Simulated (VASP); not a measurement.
# Selenium: molecular dynamics, part 3 of 3

What do the atoms of Selenium do when heated? The start is a cell from a database of measured crystal structures.

VASP 6.6.1; PBE; plane waves and PAW (Se).

So far. Step 2 (Relax the host): The run ended after 14 ionic steps, 0.040 eV below its first step, once forces and stress met EDIFFG = -0.02. Step 3 (Relax the host again, on a new basis): The start already met the threshold, so nothing moved.

## (4) Molecular dynamics (continued)

Rows from the run:

| time (fs) | T (K) | potential (meV/atom) | conserved (meV/atom) |
| --- | --- | --- | --- |
| 2.0 | 1199 | 0.0 | 0.00 |
| 48.0 | 971 | 69.5 | 0.13 |
| 96.0 | 1507 | 176.5 | 0.11 |
| 142.0 | 1324 | 206.0 | -0.04 |
| 188.0 | 872 | 212.4 | -0.16 |
| 234.0 | 1282 | 234.9 | -0.25 |
| 282.0 | 1230 | 242.8 | -0.35 |
| 328.0 | 916 | 280.2 | -0.44 |
| 374.0 | 1719 | 297.3 | -0.57 |
| 420.0 | 961 | 268.7 | -0.58 |
| 468.0 | 1168 | 217.8 | -0.71 |
| 514.0 | 1155 | 235.0 | -0.81 |
| 560.0 | 1298 | 233.9 | -0.93 |
| 606.0 | 1213 | 264.6 | -0.99 |
| 654.0 | 1152 | 268.6 | -1.15 |
| 700.0 | 1336 | 235.9 | -1.28 |

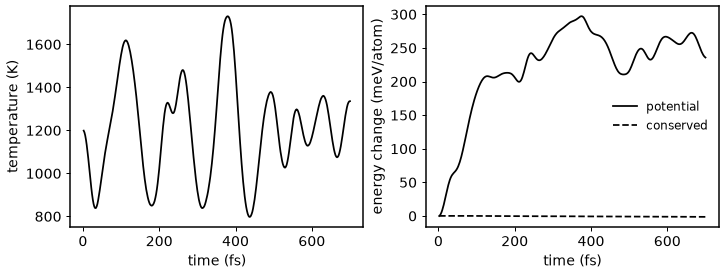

Temperature and energies against time.

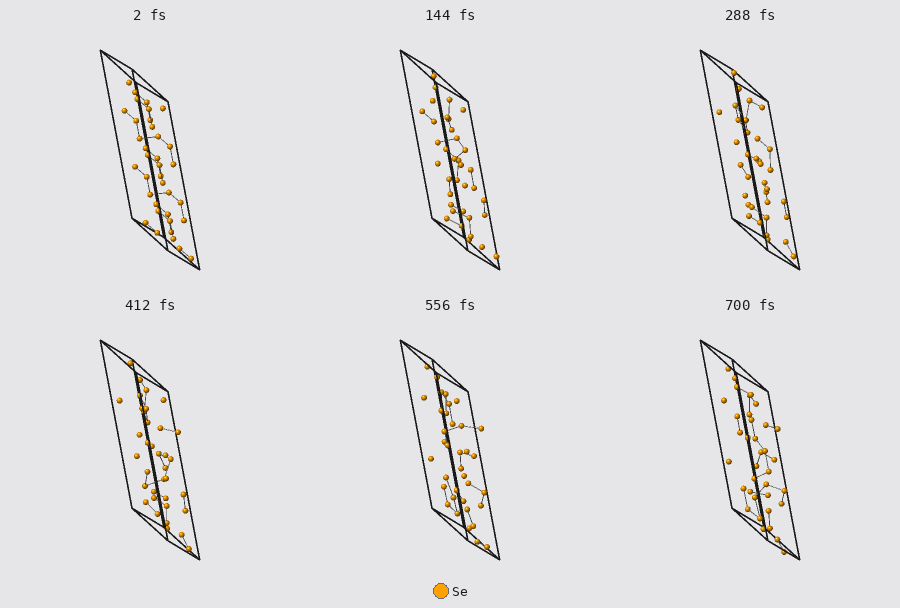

6 frames of the run. Bonds to atoms that aren't drawn are left out.

Mean square displacement at the end: Se 1.1 Å².

Positions (Å) and forces (eV/Å) at 700.0 fs:

```xyz
36
Lattice="-6.771 3.909 5.045 6.771 -3.909 5.045 6.771 11.728 -15.136" Properties=species:S:1:pos:R:3:forces:R:3 pbc="T T T"
Se    2.305    1.677   -0.231   -1.132    0.204    0.255
Se    2.497    3.105    4.381   -0.030   -0.563   -0.067
Se    5.591    4.164   -4.676    0.009   -0.779    0.586
Se    5.764    3.019   -0.455   -0.162   -0.560    0.452
Se    3.217    7.085   -4.780   -0.169    0.863   -0.596
Se    3.936    6.496    0.486   -0.037   -0.023   -0.203
Se    1.044   10.926   -4.958   -0.449   -1.245    0.853
Se    8.145    6.657   -4.819    0.500    0.598    0.073
Se    6.432   11.133  -10.436   -0.088   -0.937    0.562
Se    6.263    9.669   -5.240   -0.070    1.232   -0.465
Se   -2.434    2.598    4.731   -0.334    0.248    0.379
Se    3.867   -2.218    4.859    0.004    0.443   -0.203
Se   -0.138    1.331    3.315    0.090   -0.250   -0.779
Se    6.333   11.563   -7.101    0.268    0.197    0.164
Se   -2.786    4.689    3.214    0.267   -0.504   -0.208
Se    5.040    1.207    2.774   -0.802   -0.250   -0.066
Se   -0.663    5.702   -0.341    0.555   -0.610    0.092
Se    8.573    1.361   -1.463    0.226    0.630   -0.035
Se    6.527    5.543   -6.505   -0.350    1.123   -0.672
Se    5.574    5.130   -1.131    0.150    0.553   -0.334
Se    2.750    8.978   -6.341    0.882   -0.370    0.370
Se   11.068    6.099   -6.599    0.261   -0.773   -0.006
Se    2.091   13.019   -6.841    0.223   -0.231   -0.206
Se    8.277    8.772   -6.278   -0.083   -0.436   -0.265
Se    1.644    0.156    1.673    0.489    0.029    0.057
Se    1.549   -0.650    6.672   -0.479   -0.246    0.474
Se    0.173    3.061    1.249    0.358    0.655   -0.502
Se    6.073   -0.599    1.005    0.833    0.254    0.367
Se    3.239    2.839   -3.545    0.037    0.577    0.361
Se    2.459    4.001    1.502   -0.746    0.134   -0.045
Se    1.343    8.946   -3.135    0.271   -0.286   -0.520
Se    7.670    4.220   -3.221   -0.006    0.189    0.122
Se    5.546    7.784   -8.472    0.047    0.415   -0.299
Se    5.674    8.514   -2.790   -0.300   -0.436   -0.007
Se    3.459   11.800   -8.572   -0.142    0.038    0.657
Se   10.868    7.696   -8.653   -0.106    0.111   -0.386
```

Numbers from this step:

| Quantity | Value |
| --- | --- |
| electronic cycles | 1585 |
| electrons | 216 |
| mean temperature over the second half | 1232 K |
| mean potential energy over the second half | -3.298 eV/atom |
| drift of conserved energy | -2.166 meV/atom/ps |

The pair distribution g(r), Se-Se has structure finer than the step of the table below, so its rows give means over 0.25 Å, whole bins alone (the curve runs from 0.0429 to 5.96 Å). Peaks (Å: height): 2.443: 1.63, 3.814: 1.46.

Second half of the stage. The pair distribution g(r), Se-Se by r; means over each step:

| r (Å) | pair distribution g(r), Se-Se |
| --- | --- |
| 1.75 | 0 |
| 2.00 | 0.0253 |
| 2.25 | 0.699 |
| 2.50 | 1.46 |
| 2.75 | 0.871 |
| 3.00 | 0.837 |
| 3.25 | 0.914 |
| 3.50 | 1.08 |
| 3.75 | 1.30 |
| 4.00 | 1.20 |
| 4.25 | 1.19 |
| 4.50 | 1.11 |
| 4.75 | 1.03 |
| 5.00 | 0.904 |
| 5.25 | 0.864 |
| 5.50 | 0.817 |
| 5.75 | 0.834 |

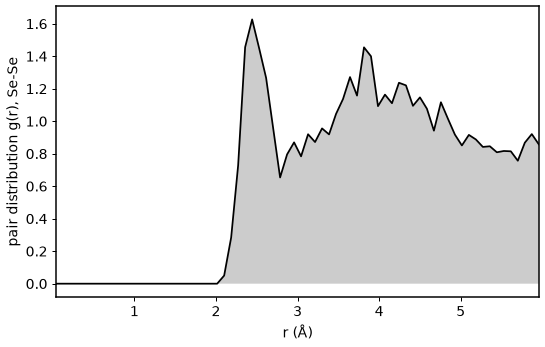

Pair distribution g(r), Se-Se, plotted against r.

Beyond half the shortest lattice vector, 4.7 Å, g(r) counts periodic images.

From every step, with the plain mean of all displacements taken off; figures from the saved frames alone differ a little. Table of mean square displacement, Se by time:

| time (fs) | mean square displacement, Se (Å²) |
| --- | --- |
| 50 | 0.0652 |
| 100 | 0.248 |
| 150 | 0.512 |
| 200 | 0.681 |
| 250 | 0.774 |
| 300 | 0.860 |
| 350 | 0.860 |
| 400 | 0.821 |
| 450 | 0.802 |
| 500 | 0.786 |
| 550 | 0.836 |
| 600 | 0.937 |
| 650 | 1.03 |

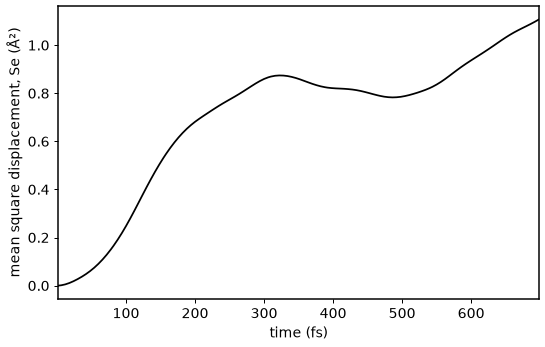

Mean square displacement, Se against time.

## (5) What came out

- stage 1 (nose, 1200 to 1200 K): mean temperature over the second half 1232 K

**Reading.** Over the second half of the last stage the temperature averages 1232 K, against a target of 1200 K at its end. The stage lasts 698 fs, and over its second half the mean square displacements average 0.88 Å² for Se. The run is short and the cell small, so averages carry sampling noise and a crystal can overheat past its melting point. Pair distances beyond half the cell's width count periodic images.

Run times and hardware (VASP, PBE, Se), all on 4 MPI ranks of Intel Xeon 6975P-C (Granite Rapids), shared host:

| run | atoms | k-mesh | cutoff | runs | wall time |
| --- | --- | --- | --- | --- | --- |
| cell relaxation | 3 | 5×5×4 | 350 eV | 2 | 3.8 to 27 s each |
| dynamics of 350 steps | 36 | 1×1×1 | 220 eV | 1 | 32 min |

[Lines on the potential files, build, host, timing and source positions are cut from VASP's logs without a mark.]

[Logs are printed without paths, hosts, clocks, repeated set-up lines and the standing remarks that a program may print on its own settings, such as how far it seeks lower states.]

[Hosts, paths, dates, database ids (printed as entryN), source tags and the programs' standing remarks are cut or masked in the printed files.]

[Runs that stopped without an error message from VASP are left out.]
